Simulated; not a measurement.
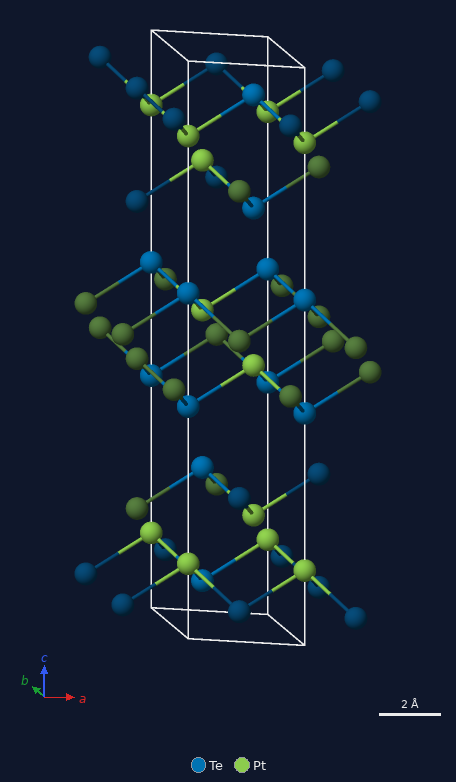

The structure (ball-and-stick view of the cell 3 times as large as that of the calculation, set on its symmetry axes, seen slightly off an axis; neighbours outside the cell are drawn fainter). An atom can appear more than once, as a periodic image.

**PtTe: single-point calculation**

PtTe (R-3m, 4 atoms in the cell), computed with DFT PBEsol, scalar-relativistic, plane waves, PAW, no spin polarisation.

The structure derives from an entry of the Crystallography Open Database. Figures and captions count atoms from 1; the log counts them from 0 in places.

### Output
```
basis.fft_grid_basis auto: the FFT boxes are laid along the combinations [[1, -1, 0], [0, 1, 0], [0, -1, 1]] of the cell's own vectors, 3.963, 7.043 and 3.963 Å long. The dense box has 27×48×27 points. Along the cell's own vectors, as sized, it would have 48×48×48, 3.16 times as many. Of the 12 symmetry operations that the crystal satisfies within crystal.symmetry.tolerance (time reversal apart; of a slab, those that keep its plane) the dense box along the cell's own vectors carries 12, and the one as laid loses 8 of those. basis.fft_grid_basis: typed keeps the cell's own vectors: state it where this run's energies or levels are differenced outside the engine with another run's, or held beside a run that keeps those vectors. Those combinations have planes normal to reciprocal vector 3, as the cell's own vectors have. Each planar average written beside output.write_density, output.write_potential has a row for each plane of the box: 27. The volumetric files lie along those combinations, not along the cell's own vectors: a cube or XSF file states them, and fields.json those of NumPy files.
Engine: dft, aarch64-unknown-linux-gnu
Pseudopotentials: kind: paw
Pseudopotential: Te, paw, valence charge 16, recommended cutoff 420 eV (normal), Te.paw
Pseudopotential: Pt, paw, valence charge 18, recommended cutoff 420 eV (normal), Pt.paw
Functional definition: PBEsol
  exchange = pbesol_x
  correlation = pbesol_c
Crystal: 4 atoms, lattice volume = 90.604 Å³
Basis set: ecut = 420 eV, 1775 PW (Γ), FFT grids on a1−a2, a2, −a2+a3, exchange–correlation on 54×96×54 points (8 copies of the dense FFT grid, shifted against one another)
Bands: 41, of which v1, the nominal top of the filled ones, is band 34 counted from 1 (33 counted from 0)
Symmetry: 12 space group operations
Space group: R-3m (ITA 166), of the structure as read, at distance tolerance 4.5e-5 Å
k-points: 580 of 5832
Non-local potential: Te, projectors of the file, l = 0: 2, l = 1: 2, l = 2: 2, l = 3: 2
Non-local potential: Pt, projectors of the file, l = 0: 3, l = 1: 2, l = 2: 2, l = 3: 1
PAW form: soft (Blöchl's): semilocal exchange-correlation on the pseudo side does not see the compensation charge
PAW frozen core: Te, regenerated for the run's functional, and the local potential with it (the file was generated under x = pbe(κ = 0.804, μ = 0.2195149727645171), c = pbe(β = 0.06672455060314922))
PAW frozen core: Pt, regenerated for the run's functional, and the local potential with it (the file was generated under x = pbe(κ = 0.804, μ = 0.2195149727645171), c = pbe(β = 0.06672455060314922))
PAW one-centre angular grid: Te, 590 points (default); XC on 64 Gauss nodes
PAW one-centre angular grid: Pt, 590 points (default); XC on 64 Gauss nodes
Initial density: superposition of atomic densities (neutral atoms: chi_scale 0, normalization atom), corrected by the library's trained network
Initial wavefunctions: pseudopotential atomic-orbital guess
Functional: x = pbesol(κ = 0.804, μ = 0.12345679012345678), c = pbesol(β = 0.046)
SCF iter   1: F=—  HF=-38572.028883 eV  |F-HF|=—  |Δ(HF+E_count)|=         —  Δρ=4.97e-3  dr2=2.16e-2  ethr=1.77e-3  ⟨swp⟩=6.5  Hψ=94462  notcnv=0  defer=2
preconditioner: auto → LDOS  [metal: Δε(μ)=0.003 eV  Ē_g=8.764 eV  σ=0.150 eV  W_gap=0.01  n_scr=28 (ndim 8)  ℏωp=22.1 eV  f_vac=0.021  D(μ)=1.81/eV (n_scr^D=10)  β→1.0]
SCF iter   2: F=—  HF=-38572.028637 eV  |F-HF|=—  |Δ(HF+E_count)|=   2.45e-4  Δρ=3.42e-3  dr2=1.39e-2  ethr=3.18e-5  ⟨swp⟩=2.0  Hψ=44216  notcnv=0  defer=103
SCF iter   3: F=—  HF=-38572.024286 eV  |F-HF|=—  |Δ(HF+E_count)|=   4.35e-3  Δρ=8.13e-4  dr2=8.59e-4  ethr=2.04e-5  ⟨swp⟩=2.0  Hψ=37715  notcnv=0  defer=103
SCF iter   4: F=—  HF=-38572.024072 eV  |F-HF|=—  |Δ(HF+E_count)|=   2.13e-4  Δρ=1.58e-4  dr2=2.99e-5  ethr=1.26e-6  ⟨swp⟩=2.0  Hψ=35373  notcnv=0  defer=103
SCF iter   5: F=—  HF=-38572.024067 eV  |F-HF|=—  |Δ(HF+E_count)|=   5.23e-6  Δρ=4.66e-5  dr2=2.26e-6  ethr=4.40e-8  ⟨swp⟩=2.0  Hψ=37749  notcnv=0  defer=103
SCF iter   6: F=-38572.024067 eV  HF=-38572.024067 eV  |F-HF|=5.59e-9  |Δ(HF+E_count)|=   3.88e-7  Δρ=1.30e-5  dr2=7.94e-8  ethr=1.47e-10  ⟨swp⟩=12.9  Hψ=190397  notcnv=0
SCF 1 converged in 6 iterations: F = -38572.024067 eV  dr2 = 7.94e-8
  greatest PAW one-centre occupation: 1.000 electrons in one spin orbital (limit 2), on the Pt atom at site 3 (counted from 0), in its partial waves of l = 0
```

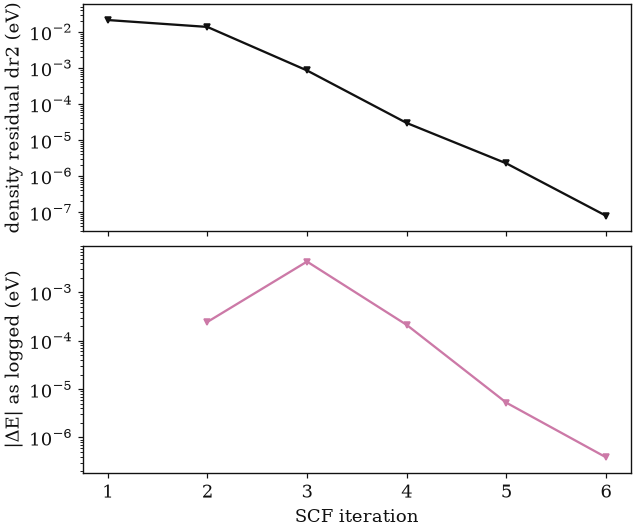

Convergence of the self-consistent field: density residual dr2 and size of the energy change against the SCF iteration. The residual falls at every step.

```
SCF converged after 6 iterations
Free energy (F): -38572.024067 eV
Harris-Foulkes:  -38572.024067 eV  (|F-HF|=5.59e-9)
Internal energy: -38572.003592 eV  (E = F + TS)
E sigma→0 (E₀):  -38572.013830 eV
Entropy (-TS):   -0.020474 eV (-5.119 meV/atom)
Fermi energy:    14.415617 eV
--- Per-component energies (eV) ---
  E_band       = -934.562991
  E_kinetic    = 1641.805815
  E_local      = -6993.189294  (includes V_loc(G=0)·N_el)
  E_nonlocal   = -210.127468
  E_hartree    = 3393.947986
  E_xc         = -769.117379
  E_vxc        = -815.458275  (∫ρ·V_xc dr)
  E_paw        = -27803.734389  (= ΣΔE_a)
  E_vpaw       = -1345.487707  (= ΣTr[D̂ρ^β])
  E_aug_tail   = -0.000049  (compensation charges beyond the density's cutoff)
  E_ewald      = -7832.912406
  E_core_change = 1.323593  (= ΣΔE_core)
  E_smearing   = -0.020474  (= −TS)
  E_closure    = 0.000000  (closes the sum)
  Σ components = -38572.024067   (vs F -38572.024067, Δ=0.00e0)
--- Forces (eV/Å), atoms counted from 1 ---
  atom   1  Te     0.00000000    -0.00000000     0.06120202
  atom   2  Te    -0.00000000     0.00000000    -0.06120202
  atom   3  Pt    -0.00000000    -0.00000000    -0.18818033
  atom   4  Pt     0.00000000     0.00000000     0.18818033
  max |Σ_I F_I| component: 1.73e-18 eV/Å
--- Stress (GPa, compression-positive) ---
       -0.244360      -0.000000      -0.000000
        0.000000      -0.244360      -0.000000
       -0.000000       0.000000      -0.445719
  P = ⅓ Tr σ = -0.3115 GPa (-3.115 kbar)
--- Band table (eV; the first three rows and the last of 580) ---
  k-point 0: bands = ["-84.0313", "-84.0100", "-38.3430", "-38.3430", "-38.2133", "-38.2133", "-38.1669", "-38.0651", "-22.8567", "-22.8567", "-22.8527", "-22.8527", "-22.8298", "-22.8298", "-22.8275", "-22.8275", "-22.8213", "-22.8194", "1.0645", "2.6190", "7.5921", "8.9098", "8.9098", "9.5930", "9.5930", "10.0344", "11.3719", "11.3719", "12.4450", "12.4450", "12.6774", "15.1153", "15.1153", "15.2870", "15.6819", "17.2937", "17.2937", "19.0012", "20.4856", "20.7974", "20.7974"]
  k-point 1: bands = ["-84.0312", "-84.0101", "-38.3435", "-38.3430", "-38.2174", "-38.2129", "-38.1630", "-38.0651", "-22.8567", "-22.8566", "-22.8528", "-22.8526", "-22.8299", "-22.8299", "-22.8276", "-22.8274", "-22.8213", "-22.8193", "1.0969", "2.6301", "7.6268", "8.9159", "8.9296", "9.5451", "9.6343", "10.0504", "11.2626", "11.3190", "12.4434", "12.4559", "12.7088", "14.5900", "15.0953", "15.5863", "15.9164", "17.0068", "17.2011", "19.1561", "20.5058", "20.6435", "20.8890"]
  k-point 2: bands = ["-84.0307", "-84.0105", "-38.3449", "-38.3431", "-38.2267", "-38.2116", "-38.1539", "-38.0654", "-22.8567", "-22.8564", "-22.8529", "-22.8523", "-22.8301", "-22.8299", "-22.8277", "-22.8272", "-22.8211", "-22.8191", "1.1923", "2.6632", "7.7238", "8.9369", "8.9767", "9.4138", "9.7539", "10.0864", "11.0436", "11.1816", "12.4254", "12.4665", "12.7484", "13.9895", "15.0421", "15.5919", "16.2765", "16.5522", "16.9515", "19.5503", "20.1348", "20.7141", "21.1372"]
  k-point 579: bands = ["-84.0313", "-84.0100", "-38.3430", "-38.3430", "-38.2133", "-38.2133", "-38.1669", "-38.0651", "-22.8568", "-22.8568", "-22.8527", "-22.8527", "-22.8303", "-22.8303", "-22.8270", "-22.8270", "-22.8220", "-22.8187", "1.6449", "1.7542", "8.9367", "8.9367", "8.9397", "9.5314", "9.5314", "9.5660", "11.3879", "11.3879", "12.4622", "12.4622", "12.7232", "12.8121", "15.6782", "15.6782", "16.3886", "16.3886", "17.9401", "18.9443", "19.1841", "21.2228", "21.2228"]
```

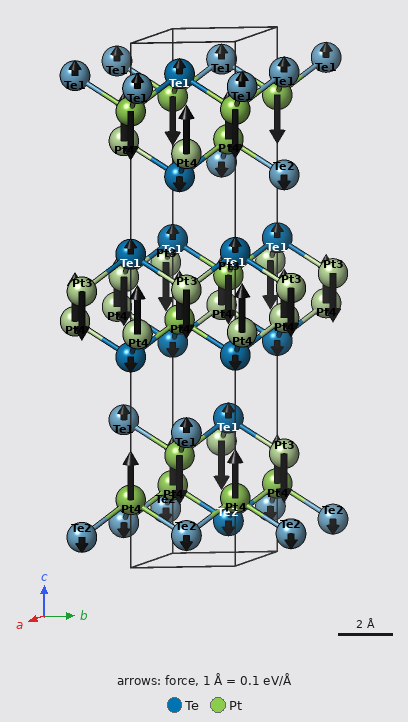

Forces on the atoms as black arrows (ball-and-stick view of the cell 3 times as large as that of the calculation, set on its symmetry axes, seen slightly off an axis; neighbours outside the cell are drawn fainter; atoms are numbered from 1 in the order of the input). The largest act on Pt3, Pt4 (0.19 eV/Å); Te1, Te2 (0.06 eV/Å). The geometry is not a stationary point of this energy.

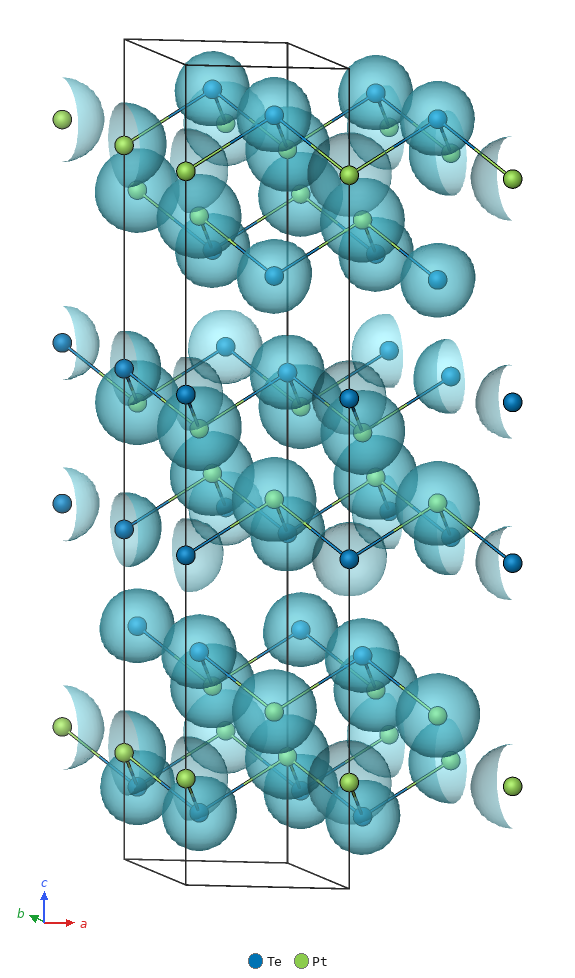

Isosurface of the valence pseudo-density at 0.8 e/Å³ (cyan), seen slightly off an axis. Sticks mark near contacts. The outline is the cell set on symmetry axes. At this value the density breaks into separate islands; it holds about 75 % of the electrons treated as valence (semicore included). It is pinched off along the Te–Pt (2.59 Å) contacts. On the grid the lowest density along these lines, outside the cores, is 0.56 e/Å³ (Te–Pt, 2.59 Å). In a PAW calculation such maps are meaningful between the atoms, not at the nuclei.

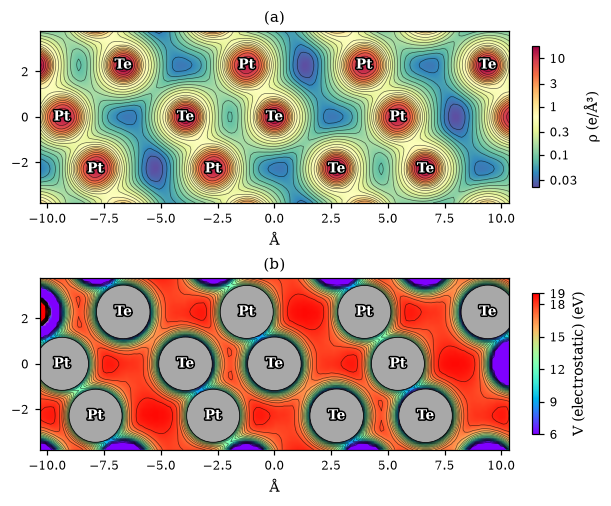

(a) valence charge density (pseudo); (b) electrostatic potential (local pseudopotential plus Hartree) felt by an electron on the (110) plane of the conventional cell. Grey discs, where drawn, cover atomic cores. Te–Pt (2.59 Å): ρ at the midpoint is about 0.56 e/Å³. Away from the nuclei the density in this plane falls to 0.02 e/Å³ at its lowest. Outside the cores the potential energy rises away from the atoms and is highest about 2.6 Å from the nearest atoms; outside the discs it spans about 12 eV, and its zero is arbitrary.

The run was set up as follows.

### The input
```yaml
crystal:
  lattice:
    - [1.9815661262, 1.1440577364, 6.6610305258]
    - [-1.9815661262, 1.1440577364, 6.6610305258]
    - [0.0, -2.2881154728, 6.6610305258]
  atoms:
    - { symbol: Te, position: [0.598, 0.598, 0.598] }
    - { symbol: Te, position: [0.402, 0.402, 0.402] }
    - { symbol: Pt, position: [0.8703333333, 0.8703333333, 0.8703333333] }
    - { symbol: Pt, position: [0.1296666667, 0.1296666667, 0.1296666667] }
basis:
  ecutwfc: 420
kpoints:
  mp_grid: { grid: [18, 18, 18] }
hamiltonian:
  xc: pbesol
scf:
  occupations: { method: gaussian, width: 0.15 }
output:
  forces: true
  stress: true
  eigenvalues: true
  write_density: true
  write_potential: true
  elf: true
  volumetric_format: npy
```

Command:
```bash
dft run input.yaml --threads 1 --pin off --max-ram 2560MiB --backend cpu --events-out ev --progress --plain --runs-dir out
```

### Summary

| quantity | value |
| --- | --- |
| outcome | converged |
| space group (tolerance 0.01 Å) | R-3m (166) |
| electrons treated | 68 |
| free energy | −38572.0241 eV |
| Fermi energy | 14.416 eV |
| gap on the k-point mesh | none (metallic) |
| pressure | −0.31 GPa |
| largest force (length of the vector) | 0.188 eV/Å |
| hardware | 1 thread of Arm Neoverse N1, 24 GiB of memory available, shared host |
| wall time | 4.1 min |
| peak memory | 1.4 GiB |

### Notes

Spin–orbit coupling is left out, which matters for Pt.
